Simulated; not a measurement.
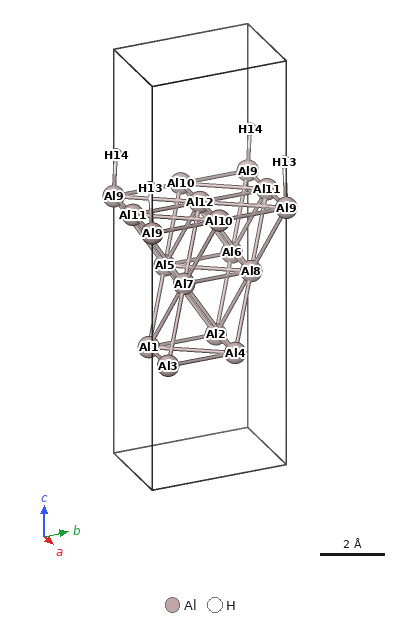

Fig. 1: The input geometry (ball-and-stick view of the cell of the calculation, with the vacuum cut short, seen slightly off an axis; atoms are numbered from 1 in the order of the input).

**Al6H: single-point calculation**

Al6H (slab, 14 atoms in the cell), computed with DFT PBE, scalar-relativistic, plane waves, PAW, no spin polarisation.

The structure derives from an entry of the Crystallography Open Database. Figures and captions count atoms from 1; the log counts them from 0 in places.

## Input file
```yaml
crystal:
  lattice:
    - [5.7143028096, 0.0, 0.0]
    - [-2.8571514048, 4.948731398, 0.0]
    - [0.0, 0.0, 22.6016424764]
  atoms:
    - { symbol: Al, position: [0.3333333333, 0.1666666667, 0.1769782884] }
    - { symbol: Al, position: [0.3333333333, 0.6666666667, 0.1769782884] }
    - { symbol: Al, position: [0.8333333333, 0.1666666667, 0.1769782884] }
    - { symbol: Al, position: [0.8333333333, 0.6666666667, 0.1769782884] }
    - { symbol: Al, position: [0.1666666667, 0.3333333333, 0.278781791] }
    - { symbol: Al, position: [0.1666666667, 0.8333333333, 0.278781791] }
    - { symbol: Al, position: [0.6666666667, 0.3333333333, 0.278781791] }
    - { symbol: Al, position: [0.6666666667, 0.8333333333, 0.278781791] }
    - { symbol: Al, position: [0.0, 0.0, 0.3805759907] }
    - { symbol: Al, position: [0.0, 0.5, 0.3805759907] }
    - { symbol: Al, position: [0.5, 0.0, 0.3805759907] }
    - { symbol: Al, position: [0.5, 0.5, 0.3805759907] }
    - { symbol: H, position: [-0.0568748298, 0.0, 0.4429608373] }
    - { symbol: H, position: [0.0568748298, 0.0, 0.4429608373] }
basis:
  ecutwfc: 420
kpoints:
  mp_grid: { grid: [6, 6, 1] }
hamiltonian:
  xc: pbe
scf:
  occupations: { method: gaussian, width: 0.1 }
output:
  forces: true
  eigenvalues: true
  write_density: true
  write_potential: true
  elf: true
  volumetric_format: npy
efield:
  axis: 3
  dipole_correction: true
  ramp_width: 0.04
```

Launch command:
```bash
dft run input.yaml --threads 4 --pin off --max-ram 12288MiB --backend cpu --events-out ev --progress --plain --runs-dir out
```

## Log
```
Engine: dft, aarch64-unknown-linux-gnu
Pseudopotentials: kind: paw
Pseudopotential: Al, paw, valence charge 3, recommended cutoff 420 eV (normal), Al.paw
Pseudopotential: H, paw, valence charge 1, recommended cutoff 420 eV (normal), H.paw
Functional definition: PBE
  parameter kappa = 0.804
  parameter beta = 0.06672455060314922
  exchange = pbe_x(kappa = kappa, mu = beta*pi^2/3)
  correlation = pbe_c(beta = beta)
Crystal: 14 atoms, lattice volume = 639.142 Å³
Basis set: ecut = 420 eV, 12591 PW (Γ), exchange–correlation on 80×80×320 points (8 copies of the dense FFT grid, shifted against one another)
Bands: 33, of which v1, the nominal top of the filled ones, is band 19 counted from 1 (18 counted from 0)
Symmetry: 2 space group operations
Space group: Cm (ITA 8), of the structure as read, at distance tolerance 8.6e-5 Å
k-points: 13 of 36 (time reversal used)
Non-local potential: Al, projectors of the file, l = 0: 2, l = 1: 2, l = 2: 1
Non-local potential: H, projectors of the file, l = 0: 2, l = 1: 1
PAW form: soft (Blöchl's): semilocal exchange-correlation on the pseudo side does not see the compensation charge
PAW one-centre angular grid: Al, 110 points (default); XC on 64 Gauss nodes
PAW one-centre angular grid: H, 110 points (default); XC on 64 Gauss nodes
Initial density: superposition of atomic densities (neutral atoms: chi_scale 0, normalization atom), corrected by the library's trained network
Initial wavefunctions: pseudopotential atomic-orbital guess
Functional: x = pbe(κ = 0.804, μ = 0.2195149727645171), c = pbe(β = 0.06672455060314922)
SCF iter   1: F=—  HF=-6476.675616 eV  |F-HF|=—  |Δ(HF+E_count)|=         —  Δρ=4.11e-3  dr2=1.45e0  ethr=1.77e-3  p=0.021 e·Å  D=5.89e-3 V/Å  ΔV_dip=-0.13 eV  dr2_dipole=5.09e-1  V_vac-E_F(+/−)=3.71/3.85 eV  ⟨swp⟩=15.2  Hψ=3272  notcnv=0  defer=5
efield: sawtooth ramp at fractional position 0.7900 (placed from the atoms, in the widest stretch of the axis that holds none; the zero of the levels goes with the place), width 0.0400; the density the first Hamiltonian is built on has a dipole p = 0.021 e·Å; the dipole correction subtracts the counter field D = 5.89e-3 V/Å, which shifts the + side's vacuum level by -0.13 eV against the − side's; the planar-averaged density in the ramp window peaks in size at 7.2e-6 e/Å³
preconditioner: auto → LDOS  [metal: Δε(μ)=0.075 eV  Ē_g=6.785 eV  σ=0.100 eV  W_gap=0.36  n_scr=66 (ndim 8)  ℏωp=9.1 eV  f_vac=0.562  D(μ)=8.20/eV (n_scr^D=52)  β→1.0]
SCF iter   2: F=—  HF=-6476.538032 eV  |F-HF|=—  |Δ(HF+E_count)|=   1.38e-1  Δρ=1.50e-3  dr2=4.70e-2  ethr=1.77e-3  p=0.104 e·Å  D=2.93e-2 V/Å  ΔV_dip=-0.66 eV  dr2_dipole=1.19e-2  V_vac-E_F(+/−)=3.31/3.98 eV  ⟨swp⟩=2.5  Hψ=738  notcnv=0  defer=65
SCF iter   3: F=—  HF=-6476.537013 eV  |F-HF|=—  |Δ(HF+E_count)|=   1.02e-3  Δρ=5.46e-4  dr2=8.94e-3  ethr=1.24e-4  p=0.117 e·Å  D=3.31e-2 V/Å  ΔV_dip=-0.75 eV  dr2_dipole=6.93e-4  V_vac-E_F(+/−)=3.25/4.00 eV  ⟨swp⟩=2.1  Hψ=612  notcnv=0  defer=74
SCF iter   4: F=—  HF=-6476.536666 eV  |F-HF|=—  |Δ(HF+E_count)|=   3.47e-4  Δρ=1.52e-4  dr2=4.02e-4  ethr=2.35e-5  p=0.119 e·Å  D=3.36e-2 V/Å  ΔV_dip=-0.76 eV  dr2_dipole=5.52e-7  V_vac-E_F(+/−)=3.23/3.99 eV  ⟨swp⟩=2.6  Hψ=588  notcnv=0  defer=74
SCF iter   5: F=—  HF=-6476.536631 eV  |F-HF|=—  |Δ(HF+E_count)|=   3.49e-5  Δρ=4.75e-5  dr2=3.50e-5  ethr=1.06e-6  p=0.118 e·Å  D=3.34e-2 V/Å  ΔV_dip=-0.76 eV  dr2_dipole=6.65e-8  V_vac-E_F(+/−)=3.23/3.99 eV  ⟨swp⟩=2.4  Hψ=600  notcnv=0  defer=74
SCF iter   6: F=—  HF=-6476.536731 eV  |F-HF|=—  |Δ(HF+E_count)|=   9.98e-5  Δρ=1.47e-5  dr2=5.99e-6  ethr=9.21e-8  p=0.117 e·Å  D=3.33e-2 V/Å  ΔV_dip=-0.75 eV  dr2_dipole=3.79e-7  V_vac-E_F(+/−)=3.23/3.98 eV  ⟨swp⟩=2.2  Hψ=681  notcnv=0  defer=74
SCF iter   7: F=—  HF=-6476.536732 eV  |F-HF|=—  |Δ(HF+E_count)|=   1.09e-6  Δρ=3.99e-6  dr2=3.05e-7  ethr=1.58e-8  p=0.117 e·Å  D=3.32e-2 V/Å  ΔV_dip=-0.75 eV  dr2_dipole=3.33e-9  V_vac-E_F(+/−)=3.23/3.98 eV  ⟨swp⟩=3.0  Hψ=582  notcnv=0  defer=74
SCF iter   8: F=-6476.536732 eV  HF=-6476.536732 eV  |F-HF|=6.04e-8  |Δ(HF+E_count)|=   1.71e-7  Δρ=1.08e-6  dr2=1.95e-8  ethr=2.63e-10  p=0.117 e·Å  D=3.32e-2 V/Å  ΔV_dip=-0.75 eV  dr2_dipole=3.11e-11  V_vac-E_F(+/−)=3.23/3.98 eV  ⟨swp⟩=28.7  Hψ=4575  notcnv=0
SCF 1 converged in 8 iterations: F = -6476.536732 eV  dr2 = 1.95e-8
  greatest PAW one-centre occupation: 0.466 electrons in one spin orbital (limit 2), on the Al atom at site 3 (counted from 0), in its partial waves of l = 0
```

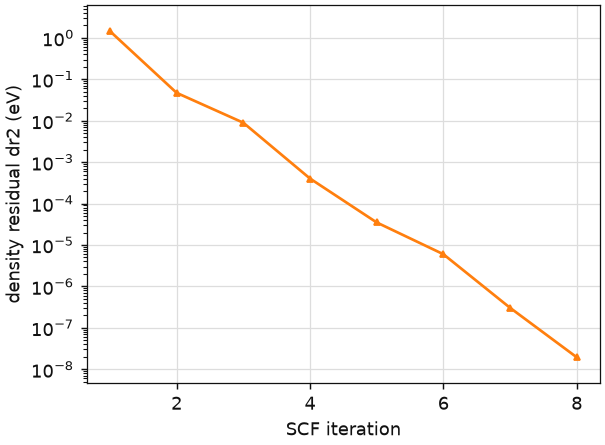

Fig. 2: Convergence of the self-consistent field: density residual dr2 against the SCF iteration. The residual falls at every step.

```
WARN: The input density's exchange-correlation potential varies sharply where the density is thin. Do not read a vacuum level from v_tot or v_xc, or from such a field of the output density. On a cell that repeats whose density bears no net charge and no dipole along the vacuum's axis use v_es (v_loc + v_h of the components); under efield.dipole_correction with no amplitude use v_es + v_field, which holds any external_charges[].barrier, or the levels of the report's work_function block, which leave it out; under a non-zero efield.amplitude the vacuum is tilted and has no level; on a cell that repeats and bears such a dipole with no correction it is tilted too, and efield.dipole_correction with no amplitude gives each side of its ramp a level where efield: is served; in a cell that repeats whose density bears a net charge (total_charge, or a fill off its count) it is curved and has none; of a slab under crystal.periodic whose density bears no net charge use v_es, which has a level on each side, short of where the two are joined; of another it falls or rises all the way out and has none; of a slab beside external_charges read slab_vacuum_level instead, which it has where they leave it neutral. The grid or the basis barely resolves most such structure, and the values can differ between equally converged runs; as a rule a tighter scf.convergence.dr2_threshold does not remove it. Where the density itself ripples (under the LDA too) a higher basis.ecutwfc lessens it. The files hold the spikes' plane waves up to the density's cutoff. Files: v_tot and the like, and their columns of v_z.tsv (output.write_potential); v_xc and the like, and their columns of v_comp_z.tsv (output.write_potential_components); where files of the output density stand in their place, no point of their own thin density is over the threshold below, and this is of outcome.potential() and, of a run that writes arrays (npy), the arrays of these names. Measured: with its Gaussian average of σ = 0.25 Å subtracted twice, the exchange-correlation potential is over 0.1 eV at 35 of the grid points where the equally averaged density (valence and model cores) is under 1e-3 e/Å³, and 0.133 eV at the most among them, at an averaged density of 7.5e-8 e/Å³. See output.write_potential in the manual, Limitations
SCF converged after 8 iterations
Free energy (F): -6476.536732 eV
Harris-Foulkes:  -6476.536732 eV  (|F-HF|=6.04e-8)
Internal energy: -6476.498069 eV  (E = F + TS)
E sigma→0 (E₀):  -6476.517401 eV
Entropy (-TS):   -0.038663 eV (-2.762 meV/atom)
Fermi energy:    0.090590 eV
Dipole field:    D = 0.033193 V/Å  (p = 0.117240 e·Å, saw-weighted, corrected)
Work function:   Φ+ = 3.2333 eV   Φ− = 3.9835 eV
Levels:          The Fermi level and band energies are counted from a zero that moves with the ramp; work functions are not
--- Per-component energies (eV) ---
  E_band       = -168.751102
  E_kinetic    = 297.255477
  E_local      = -7993.871612  (includes V_loc(G=0)·N_el)
  E_nonlocal   = 130.421506
  E_hartree    = 3903.397926
  E_xc         = -489.910924
  E_vxc        = -363.934668  (∫ρ·V_xc dr)
  E_paw        = -5609.810388  (= ΣΔE_a)
  E_vpaw       = -46.060963  (= ΣTr[D̂ρ^β])
  E_aug_tail   = -0.003413  (compensation charges beyond the density's cutoff)
  E_efield     = 0.001946  (sawtooth field / dipole correction)
  E_vefield    = 0.646736  (∫n·V_field dr)
  E_ewald      = 3286.021414
  E_smearing   = -0.038663  (= −TS)
  E_closure    = 0.000000  (closes the sum)
  Σ components = -6476.536732   (vs F -6476.536732, Δ=0.00e0)
--- Forces (eV/Å), atoms counted from 1 ---
  atom   1  Al     0.00472585     0.02951635    -0.11499697
  atom   2  Al     0.00000000    -0.01167063    -0.01110435
  atom   3  Al    -0.00472585     0.02951635    -0.11499697
  atom   4  Al     0.00000000    -0.02034216    -0.11802193
  atom   5  Al     0.00000000     0.06672424     0.00853249
  atom   6  Al     0.06987672    -0.05397335    -0.00422956
  atom   7  Al     0.00000000    -0.02786949     0.05653493
  atom   8  Al    -0.06987672    -0.05397335    -0.00422956
  atom   9  Al     0.00000000    -0.01196339    -6.89005985
  atom  10  Al    -0.07315672    -0.03038142    -0.10605874
  atom  11  Al     0.00000000     0.06252515    -0.01672454
  atom  12  Al     0.07315672    -0.03038142    -0.10605874
  atom  13  H     -6.55955629     0.02613354     3.71068005
  atom  14  H      6.55955629     0.02613354     3.71068005
  max |Σ_I F_I| component: 5.37e-5 eV/Å
--- Band table (eV; the first three rows and the last of 13) ---
  k-point 0: bands = ["-12.6558", "-10.4058", "-8.5693", "-5.8224", "-4.6796", "-4.6523", "-4.6256", "-4.6239", "-4.6070", "-4.5549", "-3.3837", "-3.3042", "-3.2078", "-2.8876", "-2.7462", "-2.7194", "-2.3133", "-0.5450", "-0.4041", "-0.2915", "-0.2260", "-0.1775", "0.1093", "1.1054", "2.0169", "2.4043", "2.5212", "2.5998", "2.6032", "2.6736", "3.4112", "4.0816", "4.2535"]
  k-point 1: bands = ["-12.6410", "-10.2476", "-8.4226", "-6.3834", "-5.7006", "-5.4495", "-5.3660", "-4.6798", "-3.9137", "-3.7312", "-3.5441", "-3.5103", "-2.7225", "-2.5887", "-2.0155", "-1.9696", "-1.7517", "-1.0813", "-0.8662", "-0.5257", "0.6317", "0.6402", "0.7614", "1.4356", "1.5006", "1.6988", "2.4142", "2.8172", "3.3595", "3.6169", "3.7366", "3.9964", "4.0905"]
  k-point 2: bands = ["-12.6118", "-9.7696", "-8.0104", "-7.7931", "-6.1269", "-5.9316", "-5.8781", "-5.1936", "-4.3590", "-4.1480", "-3.3969", "-2.3177", "-2.2517", "-2.1115", "-1.6600", "-1.2965", "-0.6007", "-0.3653", "-0.2089", "0.1150", "0.9711", "1.0966", "1.4057", "1.5440", "1.5693", "2.0324", "2.2528", "2.5179", "3.1816", "3.2108", "3.3417", "3.7621", "4.0747"]
  k-point 12: bands = ["-12.5948", "-9.2916", "-8.3237", "-7.5491", "-7.3295", "-6.5701", "-5.6521", "-4.7982", "-4.4591", "-3.8338", "-3.0369", "-2.7944", "-2.5776", "-1.7588", "-1.0438", "-0.8857", "-0.7389", "-0.2239", "0.1360", "0.5241", "1.0903", "1.2138", "1.6609", "1.8209", "1.9928", "2.1888", "2.6112", "2.7906", "3.0942", "3.4338", "3.5724", "3.8846", "4.0774"]
```

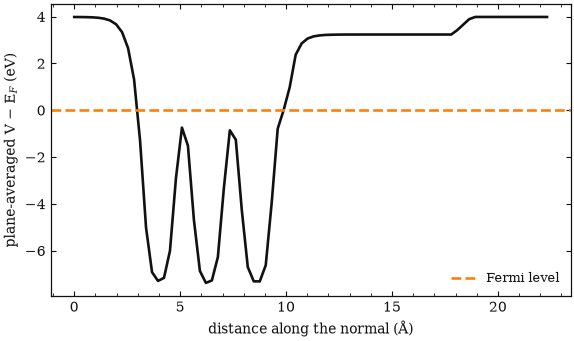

Fig. 3: Plane average of the electrostatic potential energy of an electron across the cell, from the Fermi level. The vacuum level lies 3.23 eV above the Fermi level on the upper side and 3.98 eV on the lower.

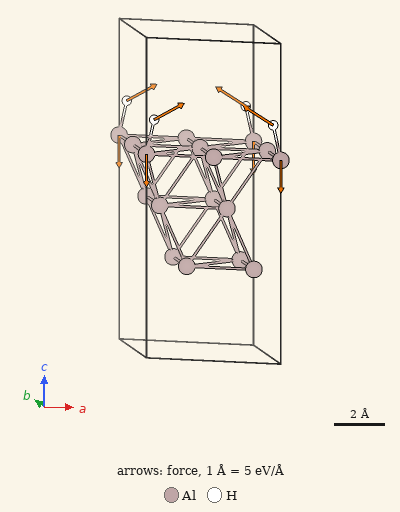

Fig. 4: Forces on the atoms as orange arrows (ball-and-stick view of the cell of the calculation, with the vacuum cut short, seen slightly off an axis); the smallest are left out. The largest act on H13, H14 (7.54 eV/Å); Al9 (6.89 eV/Å). Atoms are counted from 1 in the order of the input and aren't labelled in the picture. The geometry is not a stationary point of this energy.

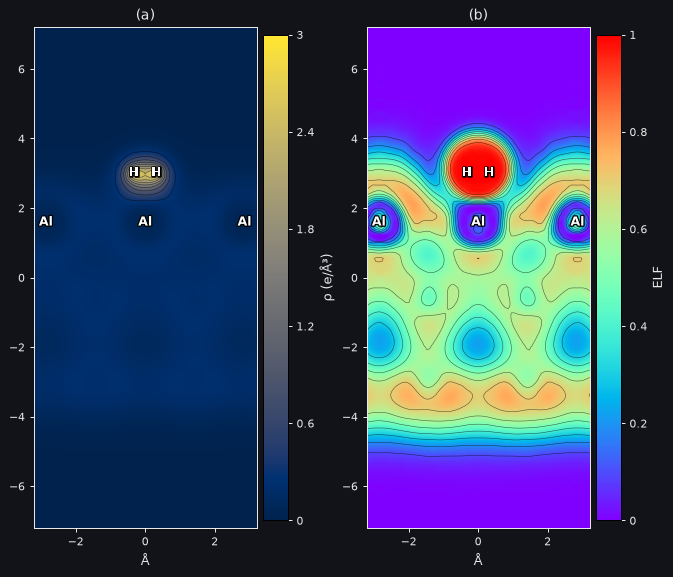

Fig. 5: (a) valence pseudo-density; (b) ELF on the (010) plane of the calculation cell, a cut from vacuum to vacuum. The section cuts through Al and H sites. H–H (0.65 Å): ρ is about 2.4 e/Å³ halfway; the ELF peaks at about 1 between the atoms (a covalent bond by its length). Al–H (1.45 Å): ρ is about 0.43 e/Å³ halfway; the ELF climbs to about 1 towards the hydrogen, as it does in any bond to H. Al–Al (2.86 Å): ρ is about 0.21 e/Å³ halfway; the ELF is about 0.70 at the midpoint; no shared electron pair. The density dies away to nearly zero in the vacuum. Core electrons are frozen (PAW), so the fields are smoothed inside the atomic spheres.

## Results in brief

- outcome: converged
- electrons treated: 38
- free energy: −6476.5367 eV
- work function, top face: 3.23 eV
- work function, bottom face: 3.98 eV
- Fermi energy: 0.091 eV
- gap on the k-point mesh: none (metallic)
- work function (upper face): 3.23 eV
- largest force (length of the vector): 7.536 eV/Å
- hardware: 4 threads of Arm Neoverse V1, 24 GiB of memory available, shared host
- wall time: 9.3 s (CPU time 35 s)
- peak memory: 0.96 GiB

The program warns: the exchange-correlation potential is rough where the density is thin.
